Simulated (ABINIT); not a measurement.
TaAgO3 (Pm-3m), treated twice.

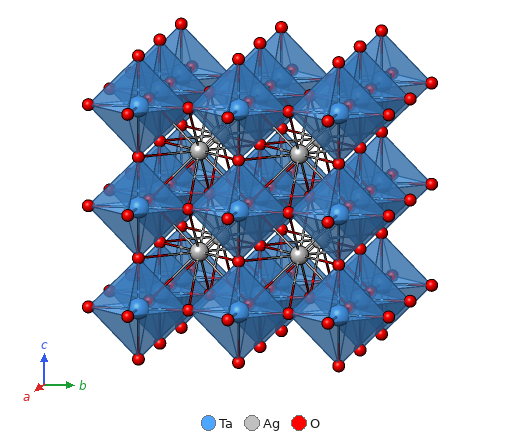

The structure (tantalum blue, silver light grey, oxygen red). 2×2×2 cells are drawn. Some periodic images of atoms are drawn too.

```xyz
5
Lattice="3.9994 0.0000 0.0000 0.0000 3.9994 0.0000 0.0000 0.0000 3.9994" Properties=species:S:1:pos:R:3 pbc="T T T"
Ta    0.0000    0.0000    0.0000
Ag    1.9997    1.9997    1.9997
O     0.0000    0.0000    1.9997
O     0.0000    1.9997    0.0000
O     1.9997    0.0000    0.0000
```

The cell and positions are those that the Materials Project relaxed with its own functionals (PBE, PBE+U or r2SCAN), kept fixed. Spin-orbit coupling is left out unless a run names it.

The first (ABINIT, G0W0 on PBEsol, norm-conserving files, 2×2×2 mesh, 67 bands, screening to 106.1 eV, Godby-Needs plasmon pole) moved the gap on the mesh from 1.59 eV to 2.27 eV.

**Question.** What gap does the second give (ABINIT, evGW0 on PBEsol, norm-conserving files, 2×2×2 mesh, 67 bands, screening to 106.1 eV, Godby-Needs plasmon pole, carried to self-consistency)?

2.38 eV, that is +0.10 eV from the first. Updating the levels in G widens the gap a little.

The 2×2×2 mesh is coarse for this cell, which bears on the long-range parts of exchange and screening.

This is the ideal cubic cell; many perovskites, halides above all, are cubic only on average, and local tilts or off-centring can widen the gap.

Wall times in the study that this comes from, which may hold more runs than are used here (ABINIT, PBEsol, TaAgO3, 5 atoms, cutoff 37 Ha), all on 4 MPI ranks of Intel Xeon Platinum 8488C (Sapphire Rapids), shared host:

| run | k-mesh | bands | screening cutoff | frequencies | runs | wall time |
| --- | --- | --- | --- | --- | --- | --- |
| SCF | 6×6×6 | – | – | – | 1 | 38 s |
| states at fixed density | 2×2×2 | 73 | – | – | 1 | 11 s |
| screening | 2×2×2 | 67 | 3.9 Ha | plasmon pole | 1 | 8.3 s |
| G0W0 self-energy | 2×2×2 | 67 | 3.9 Ha | plasmon pole | 1 | 6.6 s |
| evGW0 self-energy, one cycle | 2×2×2 | 67 | 3.9 Ha | plasmon pole | 2 | 19 s each |

Each time is that of one step. Some steps read the files of earlier runs, which need not all be listed here.

[Paths, hosts, dates, memory and timing lines, banners, echoed tables and standing remarks are left out of the program output.]

[Logs are printed without paths, hosts, clocks, repeated set-up lines and the standing remarks that a program may print on its own settings, such as how far it seeks lower states.]

[Runs of the session that timed out or met a known fault of the program may be left out.]

[Hosts, paths, dates, database ids (printed as entryN), source tags and the programs' standing remarks are cut or masked in the printed files.]

[G0W0 gaps are taken among the corrected bands and points alone; a level outside them can change the order at an edge.]

[Where the unnamed code stands beside ABINIT at settings called matched, ABINIT's density can come from a denser mesh and the files from another edition; pairs whose starting gaps differed by over 0.03 eV were left out, so agreement reads better than it is.]
